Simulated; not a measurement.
## Geometry relaxation of LaGePt (part 1 of 2)

System: LaGePt (I4₁md, 6 atoms in the cell).
Method: DFT PBEsol, scalar-relativistic, plane waves, PAW, no spin polarisation.

The structure derives from a Materials Project entry. Figures and captions count atoms from 1; the log counts them from 0 in places.

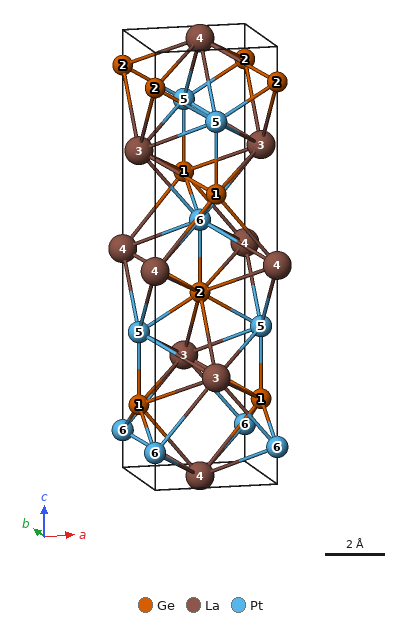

Fig. 1: The structure as given in the input (ball-and-stick view of the cell 2 times as large as that of the calculation, set on its symmetry axes, seen slightly off an axis; atoms are numbered from 1 in the order of the input). An atom can appear more than once, as a periodic image.

### Input
```yaml
crystal:
  lattice:
    - [-2.14682922, 2.14682922, 7.56638382]
    - [2.14682922, -2.14682922, 7.56638382]
    - [2.14682922, 2.14682922, -7.56638382]
  atoms:
    - { symbol: Ge, position: [0.66914145, 0.16914145, 0.5] }
    - { symbol: Ge, position: [0.91914145, 0.91914145, 0.0] }
    - { symbol: La, position: [0.24988497, 0.74988497, 0.5] }
    - { symbol: La, position: [0.49988497, 0.49988497, 0.0] }
    - { symbol: Pt, position: [0.83497258, 0.33497258, 0.5] }
    - { symbol: Pt, position: [0.08497258, 0.08497258, 0.0] }
basis:
  ecutwfc: 420
kpoints:
  mp_grid: { grid: [10, 10, 10] }
hamiltonian:
  xc: pbesol
scf:
  occupations: { method: gaussian, width: 0.05 }
output:
  forces: true
  stress: true
  eigenvalues: true
relax:
  adjacent_minimum: "off"
  f_tol: 0.005
  max_steps: 80
  cell: { stress_tol: 0.05 }
```

Launched with:
```bash
dft run input.yaml --threads 8 --pin off --max-ram 14336MiB --backend cpu --events-out ev --progress --plain --runs-dir out
```

### What the program printed
```
basis.fft_grid_basis auto: the FFT boxes are laid along the combinations [[1, 0, 1], [0, 1, 1], [0, 0, 1]] of the cell's own vectors, 4.294, 4.294 and 8.153 Å long. The dense box has 30×30×60 points. Along the cell's own vectors, as sized, it would have 60×60×60, 4.00 times as many. Of the 8 symmetry operations that the crystal satisfies within crystal.symmetry.tolerance (time reversal apart; of a slab, those that keep its plane) the dense box along the cell's own vectors carries 8, and the one as laid loses 7 of those. basis.fft_grid_basis: typed keeps the cell's own vectors: state it where this run's energies or levels are differenced outside the engine with another run's, or held beside a run that keeps those vectors.
Engine: dft, x86_64-unknown-linux-gnu
Pseudopotentials: kind: paw
Pseudopotential: Ge, paw, valence charge 14, recommended cutoff 420 eV (normal), Ge.paw
Pseudopotential: La, paw, valence charge 11, recommended cutoff 420 eV (normal), La.paw
Pseudopotential: Pt, paw, valence charge 18, recommended cutoff 420 eV (normal), Pt.paw
Functional definition: PBEsol
  exchange = pbesol_x
  correlation = pbesol_c
Crystal: 6 atoms, lattice volume = 139.490 Å³
Basis set: ecut = 420 eV, 2697 PW (Γ), FFT grids on a1+a3, a2+a3, a3, exchange–correlation on 60×60×120 points (8 copies of the dense FFT grid, shifted against one another)
Bands: 52, of which v1, the nominal top of the filled ones, is band 43 counted from 1 (42 counted from 0)
Symmetry: 8 space group operations
Space group: I41md (ITA 109), of the structure as read, at distance tolerance 5.2e-5 Å
k-points: 102 of 1000 (time reversal used)
Non-local potential: Ge, projectors of the file, l = 0: 2, l = 1: 2, l = 2: 3, l = 3: 1
Non-local potential: La, projectors of the file, l = 0: 3, l = 1: 2, l = 2: 2, l = 3: 3
Non-local potential: Pt, projectors of the file, l = 0: 3, l = 1: 2, l = 2: 2, l = 3: 1
PAW form: soft (Blöchl's): semilocal exchange-correlation on the pseudo side does not see the compensation charge
PAW frozen core: Ge, regenerated for the run's functional, and the local potential with it (the file was generated under x = pbe(κ = 0.804, μ = 0.2195149727645171), c = pbe(β = 0.06672455060314922))
PAW frozen core: La, regenerated for the run's functional, and the local potential with it (the file was generated under x = pbe(κ = 0.804, μ = 0.2195149727645171), c = pbe(β = 0.06672455060314922))
PAW frozen core: Pt, regenerated for the run's functional, and the local potential with it (the file was generated under x = pbe(κ = 0.804, μ = 0.2195149727645171), c = pbe(β = 0.06672455060314922))
PAW one-centre angular grid: Ge, 590 points (default); XC on 64 Gauss nodes
PAW one-centre angular grid: La, 590 points (default); XC on 64 Gauss nodes
PAW one-centre angular grid: Pt, 590 points (default); XC on 64 Gauss nodes
Initial density: superposition of atomic densities (neutral atoms: chi_scale 0, normalization atom), corrected by the library's trained network
Initial wavefunctions: pseudopotential atomic-orbital guess
Functional: x = pbesol(κ = 0.804, μ = 0.12345679012345678), c = pbesol(β = 0.046)
SCF iter   1: F=—  HF=-45603.654327 eV  |F-HF|=—  |Δ(HF+E_count)|=         —  Δρ=3.32e-3  dr2=1.13e-2  ethr=1.77e-3  ⟨swp⟩=6.1  Hψ=19451  notcnv=0  defer=1
preconditioner: auto → Kerker (q_TF=auto, 2.517 Å⁻¹)  [metal: Δε(μ)=0.000 eV  Ē_g=13.659 eV  σ=0.050 eV  W_gap=0.00  n_scr=34 (ndim 8)  ℏωp=25.5 eV  f_vac=0.000  D(μ)=4.52/eV (n_scr^D=32)]
SCF iter   2: F=—  HF=-45603.654601 eV  |F-HF|=—  |Δ(HF+E_count)|=   2.74e-4  Δρ=1.95e-3  dr2=5.32e-3  ethr=1.31e-5  ⟨swp⟩=3.0  Hψ=11742  notcnv=0  defer=127
SCF iter   3: F=—  HF=-45603.654050 eV  |F-HF|=—  |Δ(HF+E_count)|=   5.51e-4  Δρ=6.78e-4  dr2=9.23e-4  ethr=6.18e-6  ⟨swp⟩=2.0  Hψ=8322  notcnv=0  defer=127
SCF iter   4: F=—  HF=-45603.653624 eV  |F-HF|=—  |Δ(HF+E_count)|=   4.27e-4  Δρ=2.67e-4  dr2=1.42e-4  ethr=1.07e-6  ⟨swp⟩=2.0  Hψ=8894  notcnv=0  defer=127
SCF iter   5: F=—  HF=-45603.653594 eV  |F-HF|=—  |Δ(HF+E_count)|=   2.92e-5  Δρ=1.03e-4  dr2=2.67e-5  ethr=1.65e-7  ⟨swp⟩=2.1  Hψ=8418  notcnv=0  defer=127
SCF iter   6: F=—  HF=-45603.653582 eV  |F-HF|=—  |Δ(HF+E_count)|=   1.20e-5  Δρ=6.11e-5  dr2=6.62e-6  ethr=3.10e-8  ⟨swp⟩=2.8  Hψ=9564  notcnv=0  defer=145
SCF iter   7: F=—  HF=-45603.653581 eV  |F-HF|=—  |Δ(HF+E_count)|=   1.27e-6  Δρ=1.44e-5  dr2=2.80e-7  ethr=7.70e-9  ⟨swp⟩=2.8  Hψ=9275  notcnv=0  defer=213
SCF iter   8: F=-45603.653581 eV  HF=-45603.653581 eV  |F-HF|=6.42e-9  |Δ(HF+E_count)|=   3.77e-8  Δρ=3.56e-6  dr2=2.44e-8  ethr=1.16e-10  ⟨swp⟩=12.6  Hψ=25010  notcnv=0
SCF 1 converged in 8 iterations: F = -45603.653581 eV  dr2 = 2.44e-8
  greatest PAW one-centre occupation: 1.000 electrons in one spin orbital (limit 2), on the Pt atom at site 5 (counted from 0), in its partial waves of l = 0
relax step   1: F+E_penalty+E_count = -45603.65358112 eV  Δ(F+E_penalty+E_count) = +0.000e0 eV  max|allowed force component| = 3.555e-2 eV/Å  Δτ_max = 0.0000 Å  P = -3.733 GPa  Ω = 139.490 Å³  (8 SCF iters, dr2 threshold 1.00e-7 eV, accepted)
Crystal: 6 atoms, lattice volume = 130.661 Å³
Basis set: ecut = 420 eV, 2541 PW (Γ), FFT grids on a1+a3, a2+a3, a3, exchange–correlation on 60×60×120 points (8 copies of the dense FFT grid, shifted against one another)
Initial density: handed on by an earlier stage of this run
Initial wavefunctions: those handed on with the density
iter 1 solved again at ethr=3.58e-4 eV; its pass at ethr=3.10e-3 eV (dr2=3.08e-1 eV) is discarded
SCF iter   1: F=—  HF=-45603.734234 eV  |F-HF|=—  |Δ(HF+E_count)|=         —  Δρ=1.07e-2  dr2=3.21e-1  ethr=3.58e-4  ⟨swp⟩=1.3  Hψ=28101  notcnv=0
preconditioner: auto → Kerker (q_TF=auto, 2.545 Å⁻¹)  [metal: Δε(μ)=0.009 eV  Ē_g=13.774 eV  σ=0.050 eV  W_gap=0.10  n_scr=34 (ndim 8)  ℏωp=26.4 eV  f_vac=0.000  D(μ)=4.84/eV (n_scr^D=34)]
SCF iter   2: F=—  HF=-45603.677256 eV  |F-HF|=—  |Δ(HF+E_count)|=   5.70e-2  Δρ=3.04e-3  dr2=1.26e-2  ethr=3.58e-4  ⟨swp⟩=3.6  Hψ=8715  notcnv=0
SCF iter   3: F=—  HF=-45603.675312 eV  |F-HF|=—  |Δ(HF+E_count)|=   1.94e-3  Δρ=1.74e-3  dr2=4.15e-3  ethr=1.47e-5  ⟨swp⟩=2.1  Hψ=8880  notcnv=0
SCF iter   4: F=—  HF=-45603.674253 eV  |F-HF|=—  |Δ(HF+E_count)|=   1.06e-3  Δρ=2.76e-4  dr2=1.67e-4  ethr=4.83e-6  ⟨swp⟩=2.2  Hψ=10326  notcnv=0
SCF iter   5: F=—  HF=-45603.674213 eV  |F-HF|=—  |Δ(HF+E_count)|=   3.95e-5  Δρ=1.45e-4  dr2=4.29e-5  ethr=1.94e-7  ⟨swp⟩=2.0  Hψ=9536  notcnv=0
SCF iter   6: F=—  HF=-45603.674195 eV  |F-HF|=—  |Δ(HF+E_count)|=   1.85e-5  Δρ=3.86e-5  dr2=3.58e-6  ethr=4.99e-8  ⟨swp⟩=2.0  Hψ=8767  notcnv=0
SCF iter   7: F=-45603.674194 eV  HF=-45603.674194 eV  |F-HF|=3.00e-7  |Δ(HF+E_count)|=   5.47e-7  Δρ=1.46e-5  dr2=5.00e-7  ethr=6.98e-10  ⟨swp⟩=10.1  Hψ=27151  notcnv=0
SCF 2 converged in 7 iterations: F = -45603.674194 eV  dr2 = 5.00e-7
relax step   2: F+E_penalty+E_count = -45603.67419389 eV  Δ(F+E_penalty+E_count) = -2.061e-2 eV  max|allowed force component| = 2.408e-2 eV/Å  Δτ_max = 0.0081 Å  P = +3.436 GPa  Ω = 130.661 Å³  energy of the carried Pulay correction = +1.409e-3 eV  (7 SCF iters, dr2 threshold 6.00e-7 eV, accepted)
Crystal: 6 atoms, lattice volume = 134.786 Å³
Basis set: ecut = 420 eV, 2601 PW (Γ), FFT grids on a1+a3, a2+a3, a3, exchange–correlation on 60×60×120 points (8 copies of the dense FFT grid, shifted against one another)
iter 1 solved again at ethr=8.18e-5 eV; its pass at ethr=3.10e-3 eV (dr2=7.04e-2 eV) is discarded
SCF iter   1: F=—  HF=-45603.728191 eV  |F-HF|=—  |Δ(HF+E_count)|=         —  Δρ=4.99e-3  dr2=7.39e-2  ethr=8.18e-5  ⟨swp⟩=1.5  Hψ=27675  notcnv=0
preconditioner: auto → Kerker (q_TF=auto, 2.531 Å⁻¹)  [metal: Δε(μ)=0.004 eV  Ē_g=13.839 eV  σ=0.050 eV  W_gap=0.05  n_scr=34 (ndim 8)  ℏωp=26.0 eV  f_vac=0.000  D(μ)=4.62/eV (n_scr^D=32)]
SCF iter   2: F=—  HF=-45603.714786 eV  |F-HF|=—  |Δ(HF+E_count)|=   1.34e-2  Δρ=1.50e-3  dr2=3.55e-3  ethr=8.18e-5  ⟨swp⟩=3.1  Hψ=8428  notcnv=0
SCF iter   3: F=—  HF=-45603.714206 eV  |F-HF|=—  |Δ(HF+E_count)|=   5.80e-4  Δρ=8.46e-4  dr2=1.10e-3  ethr=4.13e-6  ⟨swp⟩=2.2  Hψ=8286  notcnv=0
SCF iter   4: F=—  HF=-45603.713914 eV  |F-HF|=—  |Δ(HF+E_count)|=   2.92e-4  Δρ=1.31e-4  dr2=3.87e-5  ethr=1.28e-6  ⟨swp⟩=2.0  Hψ=9523  notcnv=0
SCF iter   5: F=—  HF=-45603.713907 eV  |F-HF|=—  |Δ(HF+E_count)|=   7.20e-6  Δρ=7.03e-5  dr2=9.60e-6  ethr=4.51e-8  ⟨swp⟩=2.0  Hψ=9443  notcnv=0
SCF iter   6: F=—  HF=-45603.713901 eV  |F-HF|=—  |Δ(HF+E_count)|=   5.62e-6  Δρ=1.94e-5  dr2=9.46e-7  ethr=1.12e-8  ⟨swp⟩=2.0  Hψ=8955  notcnv=0
SCF iter   7: F=-45603.713901 eV  HF=-45603.713901 eV  |F-HF|=1.16e-7  |Δ(HF+E_count)|=   1.56e-7  Δρ=8.00e-6  dr2=1.75e-7  ethr=6.98e-10  ⟨swp⟩=9.6  Hψ=24310  notcnv=0
SCF 3 converged in 7 iterations: F = -45603.713901 eV  dr2 = 1.75e-7
relax step   3: F+E_penalty+E_count = -45603.71390093 eV  Δ(F+E_penalty+E_count) = -3.971e-2 eV  max|allowed force component| = 9.857e-3 eV/Å  Δτ_max = 0.0041 Å  P = -0.215 GPa  Ω = 134.786 Å³  energy of the carried Pulay correction = +7.394e-4 eV  (7 SCF iters, dr2 threshold 6.00e-7 eV, accepted)
Crystal: 6 atoms, lattice volume = 134.558 Å³
Basis set: ecut = 420 eV, 2593 PW (Γ), FFT grids on a1+a3, a2+a3, a3, exchange–correlation on 60×60×120 points (8 copies of the dense FFT grid, shifted against one another)
iter 1 solved again at ethr=2.38e-7 eV; its pass at ethr=3.10e-3 eV (dr2=2.05e-4 eV) is discarded
SCF iter   1: F=—  HF=-45603.714216 eV  |F-HF|=—  |Δ(HF+E_count)|=         —  Δρ=3.10e-4  dr2=2.62e-4  ethr=2.38e-7  ⟨swp⟩=2.1  Hψ=26969  notcnv=0
preconditioner: auto → Kerker (q_TF=auto, 2.532 Å⁻¹)  [metal: Δε(μ)=0.003 eV  Ē_g=13.785 eV  σ=0.050 eV  W_gap=0.03  n_scr=34 (ndim 8)  ℏωp=26.0 eV  f_vac=0.000  D(μ)=4.70/eV (n_scr^D=32)]
SCF iter   2: F=—  HF=-45603.714170 eV  |F-HF|=—  |Δ(HF+E_count)|=   4.61e-5  Δρ=1.09e-4  dr2=1.61e-5  ethr=2.38e-7  ⟨swp⟩=2.0  Hψ=6831  notcnv=0
SCF iter   3: F=—  HF=-45603.714173 eV  |F-HF|=—  |Δ(HF+E_count)|=   2.31e-6  Δρ=5.82e-5  dr2=5.47e-6  ethr=1.87e-8  ⟨swp⟩=2.2  Hψ=7702  notcnv=0
SCF iter   4: F=-45603.714171 eV  HF=-45603.714171 eV  |F-HF|=1.36e-7  |Δ(HF+E_count)|=   1.60e-6  Δρ=9.61e-6  dr2=2.19e-7  ethr=2.70e-10  ⟨swp⟩=7.1  Hψ=27702  notcnv=0
SCF 4 converged in 4 iterations: F = -45603.714171 eV  dr2 = 2.19e-7
relax step   4: F+E_penalty+E_count = -45603.71417078 eV  Δ(F+E_penalty+E_count) = -2.698e-4 eV  max|allowed force component| = 6.494e-3 eV/Å  Δτ_max = 0.0012 Å  P = -0.017 GPa  Ω = 134.558 Å³  energy of the carried Pulay correction = +7.758e-4 eV  (4 SCF iters, dr2 threshold 2.32e-7 eV, accepted)
Crystal: 6 atoms, lattice volume = 134.564 Å³
iter 1 solved again at ethr=2.07e-7 eV; its pass at ethr=3.10e-3 eV (dr2=1.78e-4 eV) is discarded
SCF iter   1: F=—  HF=-45603.714238 eV  |F-HF|=—  |Δ(HF+E_count)|=         —  Δρ=3.88e-4  dr2=1.94e-4  ethr=2.07e-7  ⟨swp⟩=2.5  Hψ=26779  notcnv=0
preconditioner: auto → Kerker (q_TF=auto, 2.532 Å⁻¹)  [metal: Δε(μ)=0.006 eV  Ē_g=13.789 eV  σ=0.050 eV  W_gap=0.07  n_scr=34 (ndim 8)  ℏωp=26.0 eV  f_vac=0.000  D(μ)=4.53/eV (n_scr^D=32)]
SCF iter   2: F=—  HF=-45603.714204 eV  |F-HF|=—  |Δ(HF+E_count)|=   3.42e-5  Δρ=2.28e-4  dr2=8.28e-5  ethr=2.07e-7  ⟨swp⟩=1.0  Hψ=5310  notcnv=0
SCF iter   3: F=—  HF=-45603.714181 eV  |F-HF|=—  |Δ(HF+E_count)|=   2.23e-5  Δρ=4.14e-5  dr2=4.24e-6  ethr=9.62e-8  ⟨swp⟩=2.0  Hψ=7766  notcnv=0
SCF iter   4: F=—  HF=-45603.714183 eV  |F-HF|=—  |Δ(HF+E_count)|=   1.53e-6  Δρ=2.03e-5  dr2=7.45e-7  ethr=4.93e-9  ⟨swp⟩=2.0  Hψ=9573  notcnv=0
SCF iter   5: F=—  HF=-45603.714183 eV  |F-HF|=—  |Δ(HF+E_count)|=   9.19e-8  Δρ=4.22e-6  dr2=1.84e-8  ethr=8.66e-10  ⟨swp⟩=2.0  Hψ=7173  notcnv=0
SCF iter   6: F=-45603.714183 eV  HF=-45603.714183 eV  |F-HF|=1.19e-9  |Δ(HF+E_count)|=   6.62e-9  Δρ=1.08e-6  dr2=2.01e-9  ethr=1.14e-11  ⟨swp⟩=8.2  Hψ=22636  notcnv=0
SCF 5 converged in 6 iterations: F = -45603.714183 eV  dr2 = 2.01e-9
relax step   5: F+E_penalty+E_count = -45603.71418288 eV  Δ(F+E_penalty+E_count) = -1.210e-5 eV  max|allowed force component| = 1.103e-2 eV/Å  Δτ_max = 0.0048 Å  P = -0.006 GPa  Ω = 134.564 Å³  energy of the carried Pulay correction = +7.749e-4 eV  (6 SCF iters, dr2 threshold 9.78e-9 eV, accepted)
Crystal: 6 atoms, lattice volume = 134.555 Å³
iter 1 solved again at ethr=4.14e-8 eV; its pass at ethr=3.10e-3 eV (dr2=3.56e-5 eV) is discarded
SCF iter   1: F=—  HF=-45603.714228 eV  |F-HF|=—  |Δ(HF+E_count)|=         —  Δρ=1.51e-4  dr2=3.54e-5  ethr=4.14e-8  ⟨swp⟩=2.4  Hψ=23617  notcnv=0
preconditioner: auto → Kerker (q_TF=auto, 2.532 Å⁻¹)  [metal: Δε(μ)=0.004 eV  Ē_g=13.789 eV  σ=0.050 eV  W_gap=0.05  n_scr=34 (ndim 8)  ℏωp=26.0 eV  f_vac=0.000  D(μ)=4.63/eV (n_scr^D=32)]
SCF iter   2: F=—  HF=-45603.714226 eV  |F-HF|=—  |Δ(HF+E_count)|=   2.89e-6  Δρ=9.03e-5  dr2=1.60e-5  ethr=4.11e-8  ⟨swp⟩=1.0  Hψ=5304  notcnv=0
SCF iter   3: F=—  HF=-45603.714225 eV  |F-HF|=—  |Δ(HF+E_count)|=   3.17e-7  Δρ=1.62e-5  dr2=2.97e-7  ethr=1.87e-8  ⟨swp⟩=2.1  Hψ=8295  notcnv=0
SCF iter   4: F=—  HF=-45603.714230 eV  |F-HF|=—  |Δ(HF+E_count)|=   4.50e-6  Δρ=3.70e-6  dr2=3.07e-8  ethr=3.45e-10  ⟨swp⟩=2.0  Hψ=9093  notcnv=0
SCF iter   5: F=-45603.714230 eV  HF=-45603.714230 eV  |F-HF|=4.26e-9  |Δ(HF+E_count)|=   5.19e-9  Δρ=1.62e-6  dr2=4.06e-9  ethr=8.84e-12  ⟨swp⟩=7.3  Hψ=25335  notcnv=0
SCF 6 converged in 5 iterations: F = -45603.714230 eV  dr2 = 4.06e-9
relax step   6: F+E_penalty+E_count = -45603.71422970 eV  Δ(F+E_penalty+E_count) = -4.682e-5 eV  max|allowed force component| = 3.073e-3 eV/Å  Δτ_max = 0.0022 Å  P = +0.003 GPa  Ω = 134.555 Å³  energy of the carried Pulay correction = +7.764e-4 eV  (5 SCF iters, dr2 threshold 7.61e-9 eV, accepted)
Basis set: ecut = 420 eV, 2593 PW (Γ), FFT grids on a1+a3, a2+a3, a3, exchange–correlation on 60×60×108 points (8 copies of the dense FFT grid, shifted against one another)
Initial wavefunctions: pseudopotential atomic-orbital guess (no wavefunctions were taken with the density)
iter 1 solved again at ethr=1.67e-7 eV; its pass at ethr=3.10e-3 eV (dr2=1.44e-4 eV) is discarded
SCF iter   1: F=—  HF=-45603.713402 eV  |F-HF|=—  |Δ(HF+E_count)|=         —  Δρ=5.05e-5  dr2=6.00e-7  ethr=1.67e-7  ⟨swp⟩=4.0  Hψ=37145  notcnv=0
preconditioner: auto → Kerker (q_TF=auto, 2.532 Å⁻¹)  [metal: Δε(μ)=0.005 eV  Ē_g=13.789 eV  σ=0.050 eV  W_gap=0.05  n_scr=34 (ndim 8)  ℏωp=26.0 eV  f_vac=0.000  D(μ)=4.62/eV (n_scr^D=32)]
SCF iter   2: F=—  HF=-45603.713407 eV  |F-HF|=—  |Δ(HF+E_count)|=   5.62e-6  Δρ=2.76e-5  dr2=2.22e-7  ethr=6.98e-10  ⟨swp⟩=2.8  Hψ=9972  notcnv=0
SCF iter   3: F=—  HF=-45603.713407 eV  |F-HF|=—  |Δ(HF+E_count)|=   4.17e-8  Δρ=7.75e-6  dr2=1.81e-8  ethr=2.59e-10  ⟨swp⟩=2.0  Hψ=8231  notcnv=0
SCF iter   4: F=—  HF=-45603.713407 eV  |F-HF|=—  |Δ(HF+E_count)|=   3.58e-9  Δρ=1.27e-6  dr2=1.59e-9  ethr=2.10e-11  ⟨swp⟩=2.0  Hψ=9674  notcnv=0
SCF iter   5: F=—  HF=-45603.713407 eV  |F-HF|=—  |Δ(HF+E_count)|=  3.20e-10  Δρ=4.02e-7  dr2=2.37e-10  ethr=1.84e-12  ⟨swp⟩=2.0  Hψ=9676  notcnv=0
SCF iter   6: F=-45603.713407 eV  HF=-45603.713407 eV  |F-HF|=2.91e-11  |Δ(HF+E_count)|=  7.28e-12  Δρ=9.68e-8  dr2=1.68e-11  ethr=1.00e-12  ⟨swp⟩=8.0  Hψ=23599  notcnv=0
SCF 7 converged in 6 iterations: F = -45603.713407 eV  dr2 = 1.68e-11
relax step   7: F+E_penalty+E_count = -45603.71340717 eV  Δ(F+E_penalty+E_count) = +8.225e-4 eV  max|allowed force component| = 3.059e-3 eV/Å  Δτ_max = 0.0000 Å  P = +0.007 GPa  Ω = 134.555 Å³  stress off target by 1.20e-2 GPa  SCF on the basis re-selected at this cell (its energy is not comparable with the rows above)  (6 SCF iters)
```

The PBEsol cell relaxation behind this (6 atoms in its input) took 36 s of wall time on 8 threads of Intel Xeon 6975P-C (Granite Rapids), with a peak memory of 1.1 GiB. The host was shared, so the time is rough. The program was a development build.
